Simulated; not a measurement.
# Where Se_F puts its levels in the gap of MgF2 (P4_2/mnm)

Wanted: the transition levels of a substitutional impurity in MgF2 (P4_2/mnm), from a cell of 72 host atoms with 1 F taken out and 1 Se put in.

Method: place-levels on PBEsol runs: charge-transition levels and formation energies with image-charge correction and potential alignment at the atomic sites; PAW set soft_1.

### Step 1. Starting point

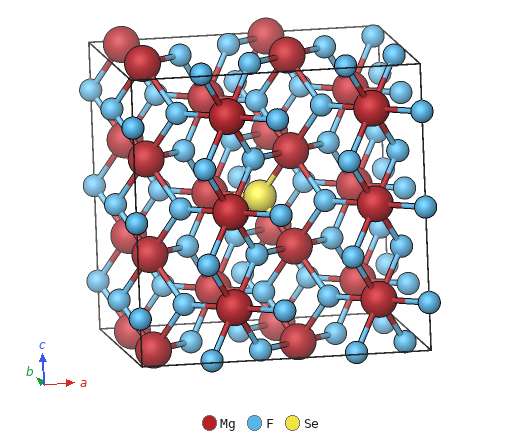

The cell as given, slightly off an axis (magnesium red, fluorine blue, selenium yellow). Bonds to atoms that aren't drawn are left out. Some periodic images of atoms are drawn too.

The cell holds 72 atoms: 24 Mg, 47 F and 1 Se. Cell: a = 9.279 Å, b = 9.279 Å, c = 9.191 Å, α = 90.0°, β = 90.0°, γ = 90.0°. It derives from MgF2 (space group P4_2/mnm). Nearest the centre at fractional (0.402, 0.598, 0.500): Se28 at 0.00 Å, Mg25 at 1.99 Å, Mg62 at 2.00 Å, Mg68 at 2.00 Å, F48 at 2.58 Å, F29 at 2.82 Å, F15 at 2.82 Å, F35 at 2.82 Å.

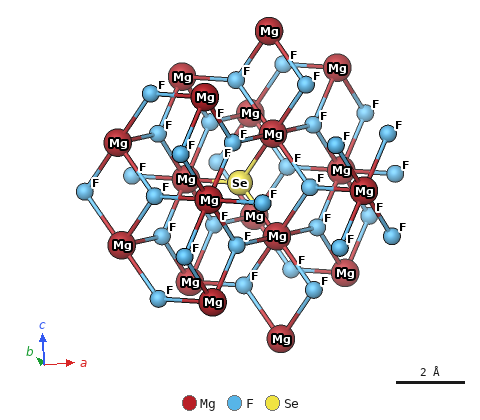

The atoms within 5 Å of the centre.

As a file:

```xyz
72
Lattice="9.2787 0.0000 0.0000 0.0000 9.2787 0.0000 0.0000 0.0000 9.1909" Properties=species:S:1:pos:R:3 pbc="T T T"
Mg    2.3197    2.3197    1.5318
Mg    0.0000    0.0000    0.0000
F     3.2315    3.2315    0.0000
F     3.7276    0.9118    1.5318
F     1.4079    1.4079    0.0000
F     0.9118    3.7276    1.5318
Mg    2.3197    2.3197    4.5955
Mg    0.0000    0.0000    3.0636
F     3.2315    3.2315    3.0636
F     3.7276    0.9118    4.5955
F     1.4079    1.4079    3.0636
F     0.9118    3.7276    4.5955
Mg    2.3197    2.3197    7.6591
Mg    0.0000    0.0000    6.1273
F     3.2315    3.2315    6.1273
F     3.7276    0.9118    7.6591
F     1.4079    1.4079    6.1273
F     0.9118    3.7276    7.6591
Mg    2.3197    6.9591    1.5318
Mg    0.0000    4.6394    0.0000
F     3.2315    7.8709    0.0000
F     3.7276    5.5512    1.5318
F     1.4079    6.0472    0.0000
F     0.9118    8.3669    1.5318
Mg    2.3197    6.9591    4.5955
Mg    0.0000    4.6394    3.0636
F     3.2315    7.8709    3.0636
Se    3.7276    5.5512    4.5955
F     1.4079    6.0472    3.0636
F     0.9118    8.3669    4.5955
Mg    2.3197    6.9591    7.6591
Mg    0.0000    4.6394    6.1273
F     3.2315    7.8709    6.1273
F     3.7276    5.5512    7.6591
F     1.4079    6.0472    6.1273
F     0.9118    8.3669    7.6591
Mg    6.9591    2.3197    1.5318
Mg    4.6394    0.0000    0.0000
F     7.8709    3.2315    0.0000
F     8.3669    0.9118    1.5318
F     6.0472    1.4079    0.0000
F     5.5512    3.7276    1.5318
Mg    6.9591    2.3197    4.5955
Mg    4.6394    0.0000    3.0636
F     7.8709    3.2315    3.0636
F     8.3669    0.9118    4.5955
F     6.0472    1.4079    3.0636
F     5.5512    3.7276    4.5955
Mg    6.9591    2.3197    7.6591
Mg    4.6394    0.0000    6.1273
F     7.8709    3.2315    6.1273
F     8.3669    0.9118    7.6591
F     6.0472    1.4079    6.1273
F     5.5512    3.7276    7.6591
Mg    6.9591    6.9591    1.5318
Mg    4.6394    4.6394    0.0000
F     7.8709    7.8709    0.0000
F     8.3669    5.5512    1.5318
F     6.0472    6.0472    0.0000
F     5.5512    8.3669    1.5318
Mg    6.9591    6.9591    4.5955
Mg    4.6394    4.6394    3.0636
F     7.8709    7.8709    3.0636
F     8.3669    5.5512    4.5955
F     6.0472    6.0472    3.0636
F     5.5512    8.3669    4.5955
Mg    6.9591    6.9591    7.6591
Mg    4.6394    4.6394    6.1273
F     7.8709    7.8709    6.1273
F     8.3669    5.5512    7.6591
F     6.0472    6.0472    6.1273
F     5.5512    8.3669    7.6591
```

Screening for the image-charge correction: ε∞ = (2.03, 2.03, 2.06), ε0 = (5.73, 5.73, 4.84), from a response run on this crystal (DFPT, PBEsol) at that run's own cell.

The cell's shortest repeat is 9.2 Å.

### Step 2. What was run first

Levels follow from differences of total energies between charge states, each relaxed by itself.

Each atom starts 0.05 Å or so off its site in a random direction: a symmetric start keeps its symmetry, and would miss off-centre moves and Jahn–Teller distortions. Forces are taken at one point at (¼, ¼, ¼). The cell holds 1 electron more than the neutral one, with a uniform background that keeps it neutral on the whole.

The sampling was tested on the host first: at the k-points planned (1x1x1 shifted 0.25 0.25 0.25) its energy lies 0.000 eV an atom from the dense-mesh value, under the bound of 0.02 eV set for this test; that bounds the host's error, not the defect's.

One of the inputs; charge, spin and start change from state to state.

The input, qm1.relax/input.yaml:

```yaml
crystal:
  lattice:
    - [4.63936861, 0.0, 0.0]
    - [0.0, 4.63936861, 0.0]
    - [0.0, 0.0, 3.06364118]
  atoms:
    - { symbol: Mg, position: [0.5, 0.5, 0.5] }
    - { symbol: Mg, position: [0.0, 0.0, 0.0] }
    - { symbol: F, position: [0.69653738, 0.69653738, 0.0] }
    - { symbol: F, position: [0.80346262, 0.19653738, 0.5] }
    - { symbol: F, position: [0.30346262, 0.30346262, 0.0] }
    - { symbol: F, position: [0.19653738, 0.80346262, 0.5] }
  supercell: [2, 2, 3]
  defects: [{ substitution: { at: 27, symbol: Se } }]
total_charge: -1
basis:
  ecutwfc: 420
  xc_grid: 2
hamiltonian:
  xc: pbesol
  pseudopotentials: { kind: paw, paw: { folder: soft_1 }, xc_functional: pbe }
kpoints:
  mp_grid: { grid: [1, 1, 1], shift: [0.25, 0.25, 0.25] }
scf:
  occupations: { method: fixed }
  max_iter: 60
output:
  forces: true
  charged_corrections: { epsilon: [2.03, 2.03, 2.06], static_epsilon: [5.73, 5.73, 4.84] }
relax:
  f_tol: 0.02
  max_steps: 80
  random_displacement: { amplitude: 0.05, seed: 7165 }
checkpoint:
  write: "../qm1.relax.run"
  compress: false
  write_wavefunctions: true
  write_every: 100000
```

Launch:

```sh
$ dft run input.yaml --threads 4 --pin off --max-ram 15073MiB --backend cpu --events-out ev --progress --plain --runs-dir out
```

The relaxed structure is kept and the sampling changed to a 2×2×2 shifted mesh.

The run of this state that the levels use, under PBEsol:

The input, qm1.point/input.yaml:

```yaml
crystal:
  checkpoint: "../qm1.relax.run"
  host: checkpoint
total_charge: -1
basis:
  ecutwfc: 420
  xc_grid: 2
hamiltonian:
  xc: pbesol
  pseudopotentials: { kind: paw, paw: { folder: soft_1 }, xc_functional: pbe }
kpoints:
  mp_grid: { grid: [2, 2, 2], shift: [0.5, 0.5, 0.5] }
scf:
  occupations: { method: fermi_dirac, width: 0.01 }
  max_iter: 60
output:
  forces: true
  eigenvalues: true
  charged_corrections:
    epsilon: [2.03, 2.03, 2.06]
    static_epsilon: [5.73, 5.73, 4.84]
    defect_position: [0.401731, 0.598269, 0.5]
  eigenstates: { localisation: true }
  populations: true
  band_densities: [{ bands: [v1, v1] }, { bands: [c1, c1] }]
  write_density: true
  write_potential: true
  volumetric_format: npy
checkpoint:
  read: "../qm1.relax.run"
  write: "../qm1.point.run"
  compress: false
  write_wavefunctions: false
  write_every: 100000
```

Relaxations under PBEsol at one point at (¼, ¼, ¼); times on 4 threads of Arm Neoverse V1, shared host:

| charge | moment (μB) | occupations | outcome | steps | largest displacement against the far atoms (Å) | time |
| --- | --- | --- | --- | --- | --- | --- |
| −1 | 0 | fixed | converged | 9 | 0.80 | 2 min |
| 0 | 1 | fixed | converged | 6 | 0.46 | 3.3 min |
| +1 | 0 | fixed | not converged | 3 | - | 2.1 min |
| +1 | 0 | fermi-dirac | converged | 20 | 0.71 | 5.4 min |
| +1 | 2 | fixed | converged | 12 | 0.50 | 7.1 min |

Single points under PBEsol at a 2×2×2 shifted mesh; times on 4 threads of Arm Neoverse V1, shared host:

| charge | moment (μB) | occupations | outcome | time |
| --- | --- | --- | --- | --- |
| −1 | 0 | fermi-dirac | converged | 87 s |
| 0 | 1 | fermi-dirac | converged | 3.4 min |
| +1 | 0 | fermi-dirac | converged | 82 s |
| +1 | 2 | fermi-dirac | converged | 3.3 min |

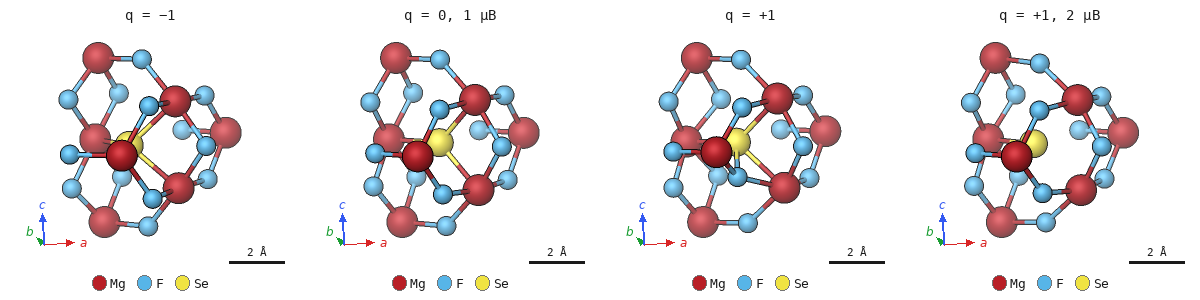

The structures near the centre after relaxation with PBEsol, by charge.

Distances (Å) from Se28 to the nearest atoms after relaxation with PBEsol:

| charge | moment (μB) | 1. | 2. | 3. | 4. | 5. | 6. |
| --- | --- | --- | --- | --- | --- | --- | --- |
| −1 | 0 | Mg 2.34 | Mg 2.41 | Mg 2.41 | Mg 2.69 | F 2.84 | F 2.84 |
| 0 | 1 | Mg 2.32 | Mg 2.39 | Mg 2.39 | F 2.85 | F 2.94 | F 2.94 |
| +1 | 0 | F 1.98 | Mg 2.38 | Mg 2.43 | Mg 2.45 | F 2.60 | F 2.81 |
| +1 | 2 | Mg 2.36 | Mg 2.53 | Mg 2.53 | F 2.76 | F 2.77 | F 2.77 |

### Step 3. Levels against the band edges, PBEsol

A charged cell interacts with its images and the background, and its potential has another zero than the host's. place-levels removes the first by a point-charge model, screened by the static dielectric constant since the ions have relaxed around the charge, and the second by comparing potentials at atoms far from the defect.

The host is a run of the defect-free crystal in the same cutoffs, grids and k-points, so that basis and sampling errors cancel in part in the differences. Its band edges come from a run of the primitive cell that searches the zone for them. The host is run in a cell of 18 atoms on a matching mesh. Chemical potentials are energies per atom of F (F2 molecule) and Se (trigonal (grey) selenium), run with the same functional and cutoff.

The input, levels.point.yaml:

```yaml
host:
  run: host.point.run
  levels_from: { run: edges.point.run }
states: [qm1.point.run, q0_M1.point.run, qp1.point.run, qp1_M2.point.run]
geometry_from:
  qm1.point.run: qm1.relax.run
  q0_M1.point.run: q0_M1.relax.run
  qp1.point.run: qp1.relax_smeared.run
  qp1_M2.point.run: qp1_M2.relax.run
  host.point.run: host.relax.run
chemical_potentials:
  F:
    energy: -797.650638
    dataset: "<sha256 of the dataset>"
  Se:
    energy: -5424.216155
    dataset: "<sha256 of the dataset>"
epsilon: [2.03, 2.03, 2.06]
static_epsilon: [5.73, 5.73, 4.84]
vertical:
  - { from: qm1.point.run, to: qm1.point_neutral.run }
  - { from: qp1.point.run, to: qp1.point_neutral.run }
  - { from: qp1_M2.point.run, to: qp1_M2.point_neutral.run }
```

Launch:

```sh
$ dft place-levels levels.point.yaml -- --threads 4 --pin off --max-ram 15073MiB
```

Numbers of over 12 decimals in the logs are rounded to 6 here.

The log of the run:

```text
[... repeated set-up lines and file paths are left out, and long positions are rounded to six places ...]
(+1/0) 2.158 eV above the valence edge, 4.729 eV under the conduction edge
(0/-1) 3.970 eV above the valence edge, 2.917 eV under the conduction edge
formation energy of charge +1: +5.767 eV with the Fermi level at the valence edge
formation energy of charge 0: +7.925 eV with the Fermi level at the valence edge
formation energy of charge -1: +11.895 eV with the Fermi level at the valence edge
vertical -1 to 0: no energy, since no alignment is typed
  the change from vertical[0].from (qm1.point.run) to vertical[0].to (qm1.point_neutral.run): by its potential at epsilon [2.03, 2.03, 2.06] it stands at 0.338 0.548 0.500, with an rms radius of about 1.8 Å (0.8 0.9 1.3 Å across the planes of the cell's [...]
vertical +1 to 0: no energy, since no alignment is typed
  the change from vertical[1].from (qp1.point.run) to vertical[1].to (qp1.point_neutral.run): by its potential at epsilon [2.03, 2.03, 2.06] it stands at 0.370 0.566 0.489, with an rms radius of about 2.0 Å (0.7 1.5 1.1 Å across the planes of the cell's [...]
vertical +1 to 0: no energy, since no alignment is typed
  the change from vertical[2].from (qp1_M2.point.run) to vertical[2].to (qp1_M2.point_neutral.run): by its potential at epsilon [2.03, 2.03, 2.06] it stands at 0.370 0.585 0.500, with an rms radius of about 1.8 Å (0.8 0.9 1.3 Å across the planes of the cell's [...]
  edges by pbesol of host.levels_from (edges.point.run), its mesh sampled to repeats of 27.57 Å (the valence edge +0.099 eV and the conduction edge -0.585 eV from those of the host's own run), gap 6.887 eV; the host is sampled to repeats of 26.12 Å
  the defect's cells are sampled to repeats of 26.12 Å, like sampling
  charge +1: -89053.7757 eV with its correction of +0.658 eV, at epsilon [5.73, 5.73, 4.84], aligned at sites: +0.2507 eV, mean over 39 atomic sites at or beyond 4.60 Å from the defect at [0.4017, 0.5983, 0.5000], with +0.000000 for the charge's moments and [...]
  charge 0: +0.000 eV for its dipole among its images, +0.000 omitted
  charge -1: -89043.2375 eV with its correction of +0.067 eV, at epsilon [5.73, 5.73, 4.84], aligned at sites: +0.3397 eV, mean over 39 atomic sites at or beyond 4.60 Å from the defect at [0.4017, 0.5983, 0.5000], with +0.000000 for the charge's moments and [...]
  charge +1: states[2] (qp1.point.run) stands 0.010 eV higher, with a moment of 0.00 μB against 2.00
  of states[3] (qp1_M2.point.run): its displacements don't fall off away from the defect: farther atoms stand 0.078 Å off the host's places. [...]
  of states[1] (q0_M1.point.run): its displacements don't fall off away from the defect: farther atoms stand 0.067 Å off the host's places. [...]
  of states[0] (qm1.point.run): its alignment with the host at atomic sites is doubtful: the mean over the far sites moves by +0.0517 eV from their farther parts to their nearer, more than 0.05 eV. [...]
  of states[2] (qp1.point.run): the far atoms show a dipole or second moment of the defect's charge, for which the correction takes or leaves out 0.054 eV: further moments aren't read, and the relaxed atoms' own pattern can pass for one, so compare a larger [...]
  of vertical[0].from (qm1.point.run): its displacements don't fall off away from the defect: farther atoms stand 0.078 Å off the host's places. [...]
  vertical[0].to (qm1.point_neutral.run): levels filled in part (TS 0.003 eV): its energy is of no whole electron's
  of vertical[0].to (qm1.point_neutral.run): its displacements don't fall off away from the defect: farther atoms stand 0.078 Å off the host's places. [...]
  of vertical[1].from (qp1.point.run): its displacements don't fall off away from the defect: farther atoms stand 0.079 Å off the host's places. [...]
  of vertical[1].to (qp1.point_neutral.run): its displacements don't fall off away from the defect: farther atoms stand 0.079 Å off the host's places. [...]
  of vertical[2].from (qp1_M2.point.run): its displacements don't fall off away from the defect: farther atoms stand 0.078 Å off the host's places. [...]
  of vertical[2].to (qp1_M2.point_neutral.run): its displacements don't fall off away from the defect: farther atoms stand 0.078 Å off the host's places. [...]
```

Run time: 0.49 s. Hardware: 4 threads of Arm Neoverse V1, shared host.

Levels between the charges placed, in eV above the valence top:

|  | gap (eV) | (+1/0) | (0/−1) |
| --- | --- | --- | --- |
| PBEsol | 6.89 | 2.16 | 3.97 |

Corrections by state:

| charge | moment (μB) | image terms and alignment (eV) | band filling (eV) | ε used | over the lowest of its charge, as the program ranks them, band filling apart (eV) |
| --- | --- | --- | --- | --- | --- |
| +1 | 2.0 | 0.658 | - | principal values (4.84, 5.73, 5.73) | 0.000 |
| 0 | 1.0 | 0.000 | - | - | 0.000 |
| −1 | 0.0 | 0.067 | - | principal values (4.84, 5.73, 5.73) | 0.000 |
| +1 | 0.0 | 0.614 | - | principal values (4.84, 5.73, 5.73) | 0.010 |

The charged structures listed were also run neutral, and place-levels reads from each pair, by the potential or the spins, how wide the charge is by which they differ; that can be the carrier of either run.

| charge | rms radius (Å) | spread where it is widest against the cell (Å) | wide from (Å) | reading |
| --- | --- | --- | --- | --- |
| +1 | 1.8 | 1.34 | 1.59 | narrow |
| −1 | 1.8 | 1.32 | 1.59 | narrow |

The neutral runs of these pairs need not share the spin of the lowest neutral state, and very wide values only mean spread over the cell.

From the program's caveats on the states, each cut to its opening words:

- charge +1 (2 μB), −1: its displacements don't fall off away from the defect: farther atoms stand 0.078 Å off the host's places
- charge +1 (2 μB), 0 (1 μB): flagged: stability check not made
- charge 0 (1 μB): its displacements don't fall off away from the defect: farther atoms stand 0.067 Å off the host's places
- charge −1: its alignment with the host at atomic sites is doubtful: the mean over the far sites moves by +0.0517 eV from their farther parts to their nearer, more than [...]
- charge +1: the far atoms show a dipole or second moment of the defect's charge, for which the correction takes or leaves out 0.054 eV: further moments aren't read, and [...]
- charge +1: its displacements don't fall off away from the defect: farther atoms stand 0.079 Å off the host's places

Chemical potentials of the elements' reference phases, run alike. Formation energies (elemental references), with the Fermi level at the valence top and at the conduction bottom (gap 6.89 eV):

| charge | at valence top (eV) | at conduction bottom (eV) | correction included (eV) |
| --- | --- | --- | --- |
| +1 | 5.77 | 12.65 | 0.66 |
| 0 | 7.92 | 7.92 | 0.00 |
| −1 | 11.89 | 5.01 | 0.07 |

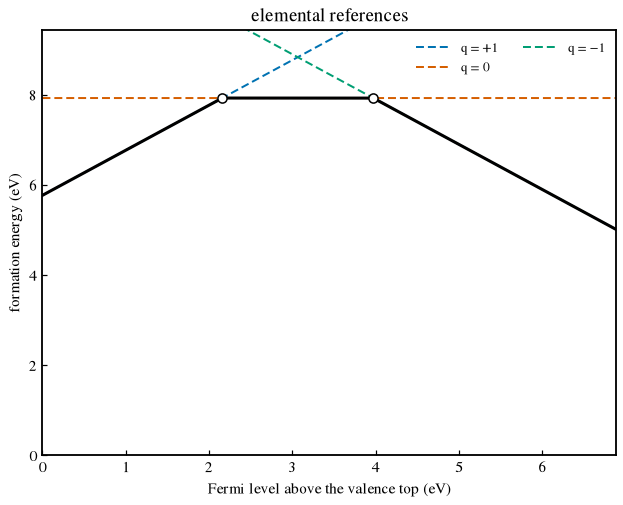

Formation energy against Fermi level; the thick line follows the lowest charge state and circles mark the transition levels.

The charge transition levels (eV, zero at the valence-band top of the host):

|  | conduction bottom | valence top |
| --- | --- | --- |
| Se_F | 6.89 | 0.00 |

|  | level | energy (eV) |
| --- | --- | --- |
| Se_F | (+1/0) | 2.16 |
| Se_F | (0/−1) | 3.97 |

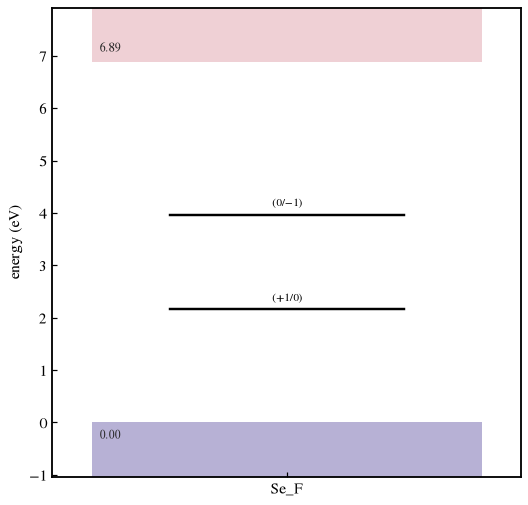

Charge transition levels. Shaded: valence and conduction bands.

### Step 4. Results

| Property | Result |
| --- | --- |
| gap of the host | 6.89 eV (PBEsol) |
| level (plus 1/0) | 2.16 eV above the valence top |
| level (0/minus 1) | 3.97 eV above the valence top |
| lowest of the charges placed, just above the valence top (0.02 eV) | +1 |
| lowest of the charges placed, just below the conduction bottom (0.02 eV) | −1 |
| lowest formation energy at mid-gap of the charges run, elemental references | 7.92 eV |

**Reading.** Of the charges placed (−1, 0 and +1), the lowest changes at 2.16 eV (+1/0) and 3.97 eV (0/−1) above the valence top, in a gap of 6.89 eV. Charges above +1 and below −1 were not placed, so these runs say nothing of levels that involve them. States placed: +1 at 2 μB and 0 μB; 0 at 1 μB; −1 at 0 μB. Other spin states or structures, where not listed, weren't placed. At charge −1 the atom put in ends up to 0.8 Å from its starting place, so the name tells the start alone and the levels can join different sites. Se is taken at its element; compounds, which aren't counted here, bound the chemical potentials and would shift these formation energies. The program doubts the alignment of potentials for at least one state, a sign that the cell is small. Keep in mind: PBEsol makes the gap too small and tends to spread out bound carriers; where a gas molecule sets a chemical potential or the host's formation energy, its binding is uncorrected.

[Logs are printed without paths, hosts, clocks, repeated set-up lines and the standing remarks that a program may print on its own settings, such as how far it seeks lower states.]

[Hosts, paths, dates, database ids (printed as entryN), source tags and the programs' standing remarks are cut or masked in the printed files.]

[Where a table of states has a column of steps, it counts the stored structures, which are thinned; the runs took as many ionic steps or more.]

[A defect's name tells the site on which it was built; relaxed atoms can leave that site.]

[For some hosts the program warned that the k-mesh of the response run may be too coarse for force constants and the static dielectric constant; such warnings are not shown here.]
